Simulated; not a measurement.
# Nb3Br8: further runs on the relaxed cell, part 2 of 3

The task, for Nb3Br8: locate the band edges and the effective masses and see how the gap depends on the functional.

DFT PBE+D3(BJ), scalar-relativistic, plane waves, PAW. Earlier steps stand in the parts before. Steps at another level of theory say so in their titles or inputs.

### Step 4. Level of theory: r2SCAN

input.yaml

```yaml
crystal:
  lattice:
    - [3.5294854305, 2.0377493634, 12.8683446008]
    - [-3.5294854305, 2.0377493634, 12.8683446008]
    - [0.0, -4.0754987268, 12.8683446008]
  atoms:
    - { symbol: Nb, position: [0.5510369168, 0.1452046194, 0.5510369168] }
    - { symbol: Nb, position: [0.5510369168, 0.5510369168, 0.1452046194] }
    - { symbol: Nb, position: [0.1452046194, 0.5510369168, 0.5510369168] }
    - { symbol: Nb, position: [0.4489630832, 0.8547953806, 0.4489630832] }
    - { symbol: Nb, position: [0.8547953806, 0.4489630832, 0.4489630832] }
    - { symbol: Nb, position: [0.4489630832, 0.4489630832, 0.8547953806] }
    - { symbol: Br, position: [0.2143563269, 0.2143563269, 0.2143563269] }
    - { symbol: Br, position: [0.7856436731, 0.7856436731, 0.7856436731] }
    - { symbol: Br, position: [0.3647187443, 0.3647187443, 0.3647187443] }
    - { symbol: Br, position: [0.6352812557, 0.6352812557, 0.6352812557] }
    - { symbol: Br, position: [0.8817467526, 0.3717932439, 0.8817467526] }
    - { symbol: Br, position: [0.8817467526, 0.8817467526, 0.3717932439] }
    - { symbol: Br, position: [0.3717932439, 0.8817467526, 0.8817467526] }
    - { symbol: Br, position: [0.1182532474, 0.6282067561, 0.1182532474] }
    - { symbol: Br, position: [0.6282067561, 0.1182532474, 0.1182532474] }
    - { symbol: Br, position: [0.1182532474, 0.1182532474, 0.6282067561] }
    - { symbol: Br, position: [0.2942944324, 0.7945430133, 0.2942944324] }
    - { symbol: Br, position: [0.2942944324, 0.2942944324, 0.7945430133] }
    - { symbol: Br, position: [0.7945430133, 0.2942944324, 0.2942944324] }
    - { symbol: Br, position: [0.7057055676, 0.2054569867, 0.7057055676] }
    - { symbol: Br, position: [0.2054569867, 0.7057055676, 0.7057055676] }
    - { symbol: Br, position: [0.7057055676, 0.7057055676, 0.2054569867] }
basis:
  ecutwfc: 500
kpoints:
  mp_grid: { grid: [6, 6, 6] }
  band_path:
    path:
      - [[0.0, 0.0, 0.0], [0.5, 0.5, 0.5], [0.81661608, 0.18338392, 0.5]]
      - [[0.5, -0.18338392, 0.18338392], [0.5, 0.0, 0.0], [0.0, 0.0, 0.0], [0.34169196, -0.34169196, 0.0]]
      - [[0.65830804, 0.0, 0.34169196], [0.5, 0.0, 0.5], [0.0, 0.0, 0.0]]
    npoints: 10
hamiltonian:
  xc: r2scan
scf:
  occupations: { method: gaussian, width: 0.01 }
  n_extra_bands: 55
output:
  forces: true
  stress: true
  eigenvalues: true
  populations: true
  dos: { projected: true, de: 0.02, nscf_kmesh: { grid: [9, 9, 9] } }
  bader: false
```

The run is started by

```sh
dft run input.yaml --threads 8 --pin off --max-ram 22528MiB --backend cpu --events-out ev --progress --plain --runs-dir out
```

Standard output:

```text
Warning: RAYON_NUM_THREADS=8 ignored (pool sized by the plan → 8); use --threads N
basis.fft_grid_basis auto: the FFT boxes are laid along the combinations [[1, 0, -1], [0, 1, -1], [0, 0, 1]] of the cell's own vectors, 7.059, 7.059 and 13.498 Å long. The dense box has 54×54×100 points. Along the cell's own vectors, as sized, it would have 100×100×100, 3.43 times as many. Of the 12 symmetry operations that the crystal satisfies within crystal.symmetry.tolerance (time reversal apart; of a slab, those that keep its plane) the dense box along the cell's own vectors carries 12, and the one as laid loses 8 of those. basis.fft_grid_basis: typed keeps the cell's own vectors: state it where this run's energies or levels are differenced outside the engine with another run's, or held beside a run that keeps those vectors.
scf.n_extra_bands = 55 over 95 filled bands (N_el = 190.0): the run solves 150 bands
Engine: dft, aarch64-unknown-linux-gnu
Pseudopotentials: kind: paw
Pseudopotential: Nb, paw, valence charge 13, recommended cutoff 500 eV (meta_gga), Nb.paw
Pseudopotential: Br, paw, valence charge 7, recommended cutoff 500 eV (meta_gga), Br.paw
Functional definition: r2SCAN
  parameter k0 = 0.174
  parameter k1 = 0.065
  parameter a1 = 4.9479
  exchange = r2scan_x(k0 = k0, k1 = k1, a1 = a1)
  correlation = r2scan_c
Crystal: 22 atoms, lattice volume = 555.311 Å³
Basis set: ecut = 500 eV, 14051 PW (Γ), FFT grids on a1−a3, a2−a3, a3, exchange–correlation on 216×216×400 points (64 copies of the dense FFT grid, shifted against one another)
Bands: 150, of which v1, the nominal top of the filled ones, is band 95 counted from 1 (94 counted from 0)
Symmetry: 12 space group operations
Space group: R-3m (ITA 166), of the structure as read, at distance tolerance 8.2e-5 Å
k-points: 32 of 216
Non-local potential: Nb, projectors of the file, l = 0: 3, l = 1: 2, l = 2: 2, l = 3: 1
Non-local potential: Br, projectors of the file, l = 0: 2, l = 1: 2, l = 2: 2
PAW form: soft (Blöchl's): semilocal exchange-correlation on the pseudo side does not see the compensation charge
PAW frozen core: Nb, regenerated for the run's functional (the file was generated under x = pbe(κ = 0.804, μ = 0.2195149727645171), c = pbe(β = 0.06672455060314922))
PAW frozen core: Br, regenerated for the run's functional (the file was generated under x = pbe(κ = 0.804, μ = 0.2195149727645171), c = pbe(β = 0.06672455060314922))
PAW one-centre angular grid: Nb, 590 points (default); XC on 160 Gauss nodes
PAW one-centre angular grid: Br, 302 points (default); XC on 160 Gauss nodes
Initial density: superposition of atomic densities (neutral atoms: chi_scale 0, normalization atom), corrected by the library's trained network
Initial wavefunctions: pseudopotential atomic-orbital guess
Functional: x = r2scan, c = r2scan; τ floored in thin density (d = 2e-4 eV/Å³)
SCF iter   1: F=—  HF=-72091.953564 eV  |F-HF|=—  |Δ(HF+E_count)|=         —  Δρ=8.59e-3  dr2=8.24e-1  dr2_τ=2.47e-1  ethr=1.77e-3  ⟨swp⟩=7.8  Hψ=24761  notcnv=0  defer=694
preconditioner: auto → Resta (q_TF=auto, 2.282 Å⁻¹)  ε∞=3.3  [insulator: Δε(μ)=0.082 eV  Ē_g=12.263 eV  σ=0.010 eV  W_gap=1.00  n_scr=110 (ndim 8)  ℏωp=18.8 eV  f_vac=0.022  D(μ)=0.00/eV (n_scr^D=0)  ε∞_Penn≈3.3]
SCF iter   2: F=—  HF=-72092.006466 eV  |F-HF|=—  |Δ(HF+E_count)|=   5.29e-2  Δρ=3.42e-3  dr2=4.30e-2  dr2_τ=2.45e-2  ethr=4.34e-4  ⟨swp⟩=2.2  Hψ=6454  notcnv=0  defer=1598
SCF iter   3: F=—  HF=-72092.019893 eV  |F-HF|=—  |Δ(HF+E_count)|=   1.34e-2  Δρ=1.92e-3  dr2=1.27e-2  dr2_τ=7.28e-4  ethr=2.26e-5  ⟨swp⟩=2.0  Hψ=5184  notcnv=0  defer=1598
SCF iter   4: F=—  HF=-72092.025811 eV  |F-HF|=—  |Δ(HF+E_count)|=   5.92e-3  Δρ=2.74e-4  dr2=9.14e-4  dr2_τ=5.43e-5  ethr=6.66e-6  ⟨swp⟩=2.1  Hψ=5219  notcnv=0  defer=1598
SCF iter   5: F=—  HF=-72092.025922 eV  |F-HF|=—  |Δ(HF+E_count)|=   1.11e-4  Δρ=1.02e-4  dr2=1.66e-4  dr2_τ=6.40e-6  ethr=4.81e-7  ⟨swp⟩=2.0  Hψ=5177  notcnv=0  defer=1598
SCF iter   6: F=—  HF=-72092.025918 eV  |F-HF|=—  |Δ(HF+E_count)|=   3.90e-6  Δρ=3.72e-5  dr2=1.06e-5  dr2_τ=5.11e-7  ethr=8.74e-8  ⟨swp⟩=2.0  Hψ=5014  notcnv=0  defer=1598
SCF iter   7: F=—  HF=-72092.025990 eV  |F-HF|=—  |Δ(HF+E_count)|=   7.20e-5  Δρ=7.09e-6  dr2=4.25e-7  dr2_τ=2.12e-8  ethr=5.58e-9  ⟨swp⟩=2.0  Hψ=5170  notcnv=0  defer=1598
SCF iter   8: F=-72092.025990 eV  HF=-72092.025990 eV  |F-HF|=2.36e-9  |Δ(HF+E_count)|=   1.96e-7  Δρ=1.27e-6  dr2=1.39e-8  dr2_τ=1.26e-9  ethr=5.26e-11  ⟨swp⟩=16.2  Hψ=32748  notcnv=0
SCF 1 converged in 8 iterations: F = -72092.025990 eV  dr2 = 1.39e-8
NSCF: frozen V_eff on 73 k-points
NSCF: frozen V_eff on 85 k-points
SCF converged after 8 iterations
Free energy (F): -72092.025990 eV
Harris-Foulkes:  -72092.025990 eV  (|F-HF|=2.36e-9)
Internal energy: -72092.025990 eV  (E = F + TS)
E sigma→0 (E₀):  -72092.025990 eV
Fermi energy:    8.017252 eV
--- Per-component energies (eV) ---
  E_band       = -1383.767760
  E_kinetic    = 4506.871316
  E_local      = -12496.543732  (includes V_loc(G=0)·N_el)
  E_nonlocal   = 1840.623650
  E_hartree    = 4326.422599
  E_xc         = -5029.758804
  E_vxc        = -3244.300311  (∫ρ·V_xc dr)
  E_paw        = -54866.083653  (= ΣΔE_a)
  E_vpaw       = -819.252881  (= ΣTr[D̂ρ^β])
  E_aug_tail   = 0.000025  (compensation charges beyond the density's cutoff)
  E_vtau       = 175.990480  (kinetic-family band-sum trace: ∫τ·v_τ [+ j·A + Jᵃ·Aᵃ] dr)
  E_ewald      = -10369.871708
  E_core_change = -3.685684  (= ΣΔE_core)
  E_smearing   = -0.000000  (= −TS)
  E_closure    = -0.000000  (closes the sum)
  Σ components = -72092.025990   (vs F -72092.025990, Δ=0.00e0)
--- Forces (eV/Å), atoms counted from 1 ---
  atom   1  Nb    -0.21375400     0.12341093     0.01806978
  atom   2  Nb     0.00000000    -0.24682186     0.01806978
  atom   3  Nb     0.21375400     0.12341093     0.01806978
  atom   4  Nb     0.21375400    -0.12341093    -0.01806978
  atom   5  Nb    -0.21375400    -0.12341093    -0.01806978
  atom   6  Nb     0.00000000     0.24682186    -0.01806978
  atom   7  Br     0.00000000    -0.00000000    -0.03162448
  atom   8  Br     0.00000000     0.00000000     0.03162448
  atom   9  Br     0.00000000    -0.00000000    -0.00549515
  atom  10  Br     0.00000000     0.00000000     0.00549515
  atom  11  Br    -0.01324936     0.00764952     0.01150381
  atom  12  Br     0.00000000    -0.01529904     0.01150381
  atom  13  Br     0.01324936     0.00764952     0.01150381
  atom  14  Br     0.01324936    -0.00764952    -0.01150381
  atom  15  Br    -0.01324936    -0.00764952    -0.01150381
  atom  16  Br     0.00000000     0.01529904    -0.01150381
  atom  17  Br     0.00605620    -0.00349655    -0.02900050
  atom  18  Br     0.00000000     0.00699310    -0.02900050
  atom  19  Br    -0.00605620    -0.00349655    -0.02900050
  atom  20  Br    -0.00605620     0.00349655     0.02900050
  atom  21  Br     0.00605620     0.00349655     0.02900050
  atom  22  Br     0.00000000    -0.00699310     0.02900050
  max |Σ_I F_I| component: 1.39e-17 eV/Å
--- Stress (GPa, compression-positive) ---
        1.468668       0.000000       0.000000
        0.000000       1.468668       0.000000
        0.000000       0.000000       1.453166
  P = ⅓ Tr σ = 1.4635 GPa (14.635 kbar)
--- Band table (eV; the first three rows and the last of 32) ---
  k-point 0: bands = ["-49.8508", "-49.8508", "-49.7643", "-49.7643", "-49.7643", "-49.7643", "-25.5222", "-25.5222", "-25.3353", "-25.3353", "-25.3353", "-25.3353", "-25.3298", "-25.3297", "-25.2203", "-25.2203", "-25.2203", "-25.2203", "-24.9924", "-24.9924", "-24.8337", "-24.8337", "-24.8337", "-24.8337", "-9.9095", "-9.7777", "-9.4594", "-9.2906", "-8.8147", "-8.8147", "-8.7866", "-8.7666", "-8.7097", "-8.7097", "-8.5637", "-8.5197", "-8.1916", "-8.1916", "-8.1462", "-8.1462", "0.8989", "0.8989", "1.0201", "1.0201", "1.0471", "1.3446", "1.4385", "1.6133", "1.7067", "1.7067", "1.9451", "1.9451", "1.9557", "2.2013", "2.2855", "2.4332", "2.5315", "2.5315", "2.8810", "2.8810", "3.2417", "3.3911", "3.4842", "3.4842", "3.6095", "3.6095", "3.7179", "3.8155", "3.8155", "3.8688", "3.8688", "3.8750", "3.9362", "4.0063", "4.0063", "4.1334", "4.3255", "4.3557", "4.3557", "4.9667", "4.9667", "5.0246", "5.0496", "5.0496", "5.6501", "5.6501", "5.6773", "5.6773", "6.0629", "6.2280", "6.7014", "6.7014", "6.7801", "6.7801", "7.7975", "8.1946", "8.8976", "8.8976", "8.9039", "8.9039", "9.6659", "9.6896", "9.6896", "9.8106", "9.8106", "9.8754", "10.0290", "10.1448", "10.3034", "10.3034", "10.3197", "10.3197", "10.4581", "10.4581", "10.5105", "10.5105", "10.8160", "11.0474", "11.5693", "12.2821", "12.9466", "12.9466", "13.1829", "13.4028", "13.4028", "13.6069", "13.6897", "13.6897", "13.8542", "13.8608", "13.8608", "14.1044", "14.1649", "14.6664", "14.6664", "14.7574", "14.8748", "15.4095", "15.4095", "15.6752", "16.2955", "16.3297", "16.3297", "16.6294", "16.8595", "16.8595", "16.8711", "16.9465", "17.4853", "17.4853"]
  k-point 1: bands = ["-49.8507", "-49.8507", "-49.7645", "-49.7645", "-49.7643", "-49.7643", "-25.5189", "-25.5189", "-25.3346", "-25.3346", "-25.3327", "-25.3327", "-25.3288", "-25.3288", "-25.2214", "-25.2214", "-25.2204", "-25.2204", "-24.9942", "-24.9942", "-24.8383", "-24.8383", "-24.8347", "-24.8346", "-9.8786", "-9.7631", "-9.4340", "-9.2637", "-8.8702", "-8.8159", "-8.7995", "-8.7774", "-8.7305", "-8.7080", "-8.5543", "-8.5046", "-8.2197", "-8.1935", "-8.1738", "-8.1465", "0.9978", "0.9988", "1.0329", "1.1159", "1.2977", "1.4319", "1.4913", "1.5975", "1.7160", "1.8440", "1.9467", "1.9761", "2.0787", "2.2034", "2.3233", "2.4970", "2.5037", "2.5367", "2.8615", "2.8676", "3.2331", "3.2886", "3.3835", "3.4098", "3.4925", "3.5889", "3.6186", "3.6262", "3.7261", "3.7677", "3.8542", "3.9649", "4.0014", "4.0274", "4.0864", "4.1531", "4.2291", "4.2432", "4.3649", "4.7528", "4.8152", "4.9390", "5.0527", "5.0608", "5.3567", "5.4236", "5.5745", "5.6419", "6.0273", "6.1441", "6.6883", "6.7065", "6.7511", "6.8100", "7.7931", "8.2016", "8.9137", "8.9170", "8.9220", "8.9347", "9.6028", "9.6672", "9.6775", "9.7478", "9.7796", "9.8419", "9.9048", "10.0218", "10.1852", "10.2312", "10.2575", "10.2909", "10.5323", "10.5774", "10.5876", "10.7051", "10.9039", "10.9570", "11.9225", "12.5894", "13.1297", "13.2103", "13.4267", "13.4901", "13.7751", "13.8223", "13.8442", "13.8506", "14.0001", "14.1833", "14.2679", "14.4176", "14.5121", "14.6397", "14.9825", "15.0731", "15.2395", "15.4913", "15.5622", "15.6581", "16.2572", "16.3632", "16.4764", "16.6262", "16.7422", "16.8422", "16.8595", "17.2645", "17.2757", "17.3317"]
  k-point 2: bands = ["-49.8504", "-49.8504", "-49.7647", "-49.7647", "-49.7643", "-49.7643", "-25.5121", "-25.5121", "-25.3332", "-25.3332", "-25.3274", "-25.3274", "-25.3269", "-25.3268", "-25.2235", "-25.2235", "-25.2207", "-25.2207", "-24.9979", "-24.9979", "-24.8476", "-24.8476", "-24.8364", "-24.8364", "-9.8109", "-9.7381", "-9.3523", "-9.1806", "-9.0158", "-8.8802", "-8.8181", "-8.7956", "-8.7487", "-8.7049", "-8.5319", "-8.4699", "-8.2728", "-8.2392", "-8.1971", "-8.1472", "1.1711", "1.2404", "1.3262", "1.3289", "1.4837", "1.5353", "1.7577", "1.7968", "1.8326", "1.9650", "2.0465", "2.1040", "2.2211", "2.3653", "2.4226", "2.4261", "2.4972", "2.6489", "2.7091", "2.7298", "3.0923", "3.0956", "3.1710", "3.2687", "3.3879", "3.3935", "3.4280", "3.5286", "3.6306", "3.6526", "3.7006", "3.8740", "3.9316", "3.9888", "4.0345", "4.0709", "4.2333", "4.3228", "4.3775", "4.4264", "4.5097", "4.8450", "4.8583", "4.9044", "5.0032", "5.0119", "5.4788", "5.5373", "5.9484", "5.9978", "6.6525", "6.6788", "6.7402", "6.8442", "7.7565", "8.1505", "8.9392", "8.9612", "8.9743", "9.0184", "9.4807", "9.5551", "9.5998", "9.6833", "9.6863", "9.7270", "9.8187", "9.9324", "10.1399", "10.2057", "10.2236", "10.3416", "10.4756", "10.5906", "10.6250", "10.7230", "11.0090", "11.1820", "12.7175", "13.2501", "13.6234", "13.7576", "13.7899", "14.0085", "14.0943", "14.3104", "14.3860", "14.5379", "14.5898", "14.8083", "14.9363", "14.9655", "15.1327", "15.2518", "15.4619", "15.5560", "15.6481", "15.7882", "15.7953", "15.8408", "16.0361", "16.2555", "16.3576", "16.5843", "16.7409", "16.7835", "16.8304", "16.9175", "16.9624", "17.2200"]
  k-point 31: bands = ["-49.8508", "-49.8508", "-49.7643", "-49.7643", "-49.7643", "-49.7643", "-25.5222", "-25.5222", "-25.3353", "-25.3353", "-25.3353", "-25.3353", "-25.3298", "-25.3298", "-25.2203", "-25.2203", "-25.2203", "-25.2203", "-24.9924", "-24.9924", "-24.8337", "-24.8337", "-24.8337", "-24.8337", "-9.8833", "-9.8109", "-9.4725", "-9.2640", "-8.8142", "-8.8142", "-8.7874", "-8.7699", "-8.7103", "-8.7103", "-8.5446", "-8.5412", "-8.1897", "-8.1897", "-8.1478", "-8.1478", "0.9150", "0.9150", "0.9822", "0.9822", "1.2038", "1.2662", "1.4727", "1.6482", "1.7117", "1.7628", "1.7628", "1.9514", "1.9622", "1.9622", "2.4671", "2.4844", "2.4844", "2.6126", "2.8624", "2.8624", "3.2707", "3.3505", "3.3954", "3.3954", "3.5749", "3.6243", "3.6243", "3.7822", "3.7822", "3.8773", "3.9387", "3.9387", "4.1958", "4.1958", "4.2006", "4.2233", "4.2233", "4.2693", "4.5080", "4.5161", "4.9956", "4.9956", "5.0295", "5.0295", "5.6551", "5.6551", "5.6722", "5.6722", "6.1087", "6.1925", "6.6647", "6.6647", "6.8002", "6.8002", "7.9761", "8.0584", "8.8956", "8.8956", "8.9062", "8.9062", "9.6453", "9.7400", "9.7400", "9.7558", "9.7558", "9.9224", "10.0297", "10.1398", "10.2972", "10.2972", "10.3214", "10.3214", "10.3536", "10.3536", "10.6528", "10.6528", "10.9322", "10.9326", "11.8843", "11.9566", "12.8346", "12.8346", "13.0148", "13.0148", "13.2359", "13.3177", "13.9601", "13.9917", "13.9917", "14.0386", "14.0386", "14.0628", "14.2718", "14.5786", "15.3583", "15.3978", "15.3978", "15.5146", "15.5146", "15.5328", "15.8445", "15.8445", "16.2064", "16.2075", "16.2473", "16.2473", "16.9293", "17.2308", "17.2308", "17.4259"]
--- Löwdin populations: 22 sites ---
  site symbol       q [e]
     0     Nb     12.6179
     1     Nb     12.6179
     2     Nb     12.6179
     3     Nb     12.6179
     4     Nb     12.6179
     5     Nb     12.6179
     6     Br      7.1579
     7     Br      7.1579
     8     Br      6.8103
     9     Br      6.8103
    10     Br      7.1922
    11     Br      7.1922
    12     Br      7.1922
    13     Br      7.1922
    14     Br      7.1922
    15     Br      7.1922
    16     Br      7.0393
    17     Br      7.0393
    18     Br      7.0393
    19     Br      7.0393
    20     Br      7.0393
    21     Br      7.0393
  spilling = 0.005092 (of n_electrons = 190.000000)
```

Run time: 4.1 min. Hardware: 8 threads of Arm Neoverse V1, shared host; peak memory 8.2 GiB.

Site by site:

| atom | Löwdin electrons |
| --- | --- |
| Nb1 | 12.62 |
| Nb2 | 12.62 |
| Nb3 | 12.62 |
| Nb4 | 12.62 |
| Nb5 | 12.62 |
| Nb6 | 12.62 |
| Br7 | 7.16 |
| Br8 | 7.16 |
| Br9 | 6.81 |
| Br10 | 6.81 |
| Br11 | 7.19 |
| Br12 | 7.19 |
| Br13 | 7.19 |
| Br14 | 7.19 |
| Br15 | 7.19 |
| Br16 | 7.19 |
| Br17 | 7.04 |
| Br18 | 7.04 |
| Br19 | 7.04 |
| Br20 | 7.04 |
| Br21 | 7.04 |
| Br22 | 7.04 |

The Löwdin counts miss 0.97 of the 190 electrons, which the atomic orbitals do not span, so they are no charges.

bands.tsv at the labelled points (eV, zero at the valence-band top; the bands nearest the gap):

```
point  band 92  band 93  band 94  band 95  band 96  band 97  band 98  band 99
    Γ    -1.28    -1.20    -1.20    -0.18     0.22     0.92     0.92     0.93
    T    -1.31    -1.18    -1.18     0.00     0.08     0.92     0.92     0.93
   H2    -1.29    -1.23    -1.23    -0.17     0.23     0.80     0.86     1.19
   H0    -1.29    -1.23    -1.23    -0.17     0.23     0.80     0.86     1.19
    L    -1.34    -1.20    -1.14    -0.25     0.13     0.98     1.00     1.05
    Γ    -1.28    -1.20    -1.20    -0.18     0.22     0.92     0.92     0.93
   S0    -1.29    -1.24    -1.23    -0.17     0.23     0.80     0.86     1.20
   S2    -1.29    -1.24    -1.23    -0.17     0.23     0.80     0.86     1.20
    F    -1.33    -1.19    -1.16    -0.24     0.12     0.97     1.00     1.04
    Γ    -1.28    -1.20    -1.20    -0.18     0.22     0.92     0.92     0.93
```

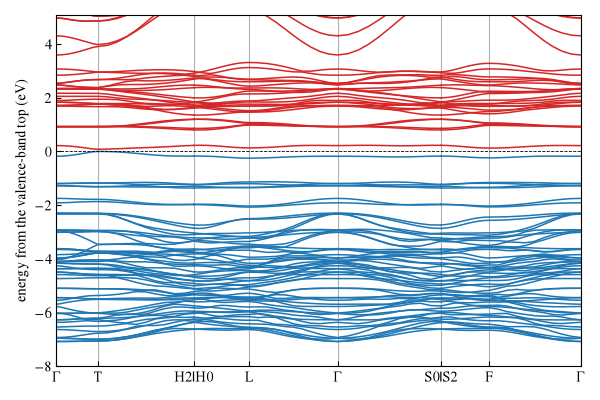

Bands along the path; filled bands blue, empty bands red. Deeper bands lie below the window drawn.

States per cell in windows of 1 eV, from dos.tsv and pdos.tsv (zero at the valence-band top):

| from | to | total | Nb 4d | Br 4p |
| --- | --- | --- | --- | --- |
| -7 | -6 | 19.25 | 3.02 | 14.75 |
| -6 | -5 | 21.78 | 3.01 | 17.60 |
| -5 | -4 | 25.10 | 3.51 | 21.02 |
| -4 | -3 | 22.22 | 1.51 | 20.31 |
| -3 | -2 | 8.30 | 1.14 | 7.05 |
| -2 | -1 | 11.11 | 9.05 | 1.72 |
| -1 | 0 | 2.00 | 1.42 | 0.48 |
| 0 | 1 | 6.75 | 5.46 | 1.14 |
| 1 | 2 | 19.00 | 14.22 | 3.55 |
| 2 | 3 | 17.74 | 11.88 | 4.19 |
| 3 | 4 | 2.65 | 1.61 | 0.72 |
| 4 | 5 | 1.52 | 0.08 | 0.19 |
| 5 | 6 | 8.77 | 0.28 | 0.69 |

Below -7 eV lie 80 or so more states.

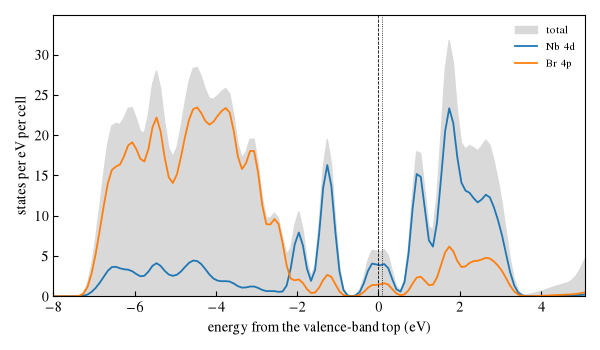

Total and projected density of states, smoothed over about 0.40 eV. The dotted line marks the lowest empty level found on the path.

(Continued in part 3 of 3.)
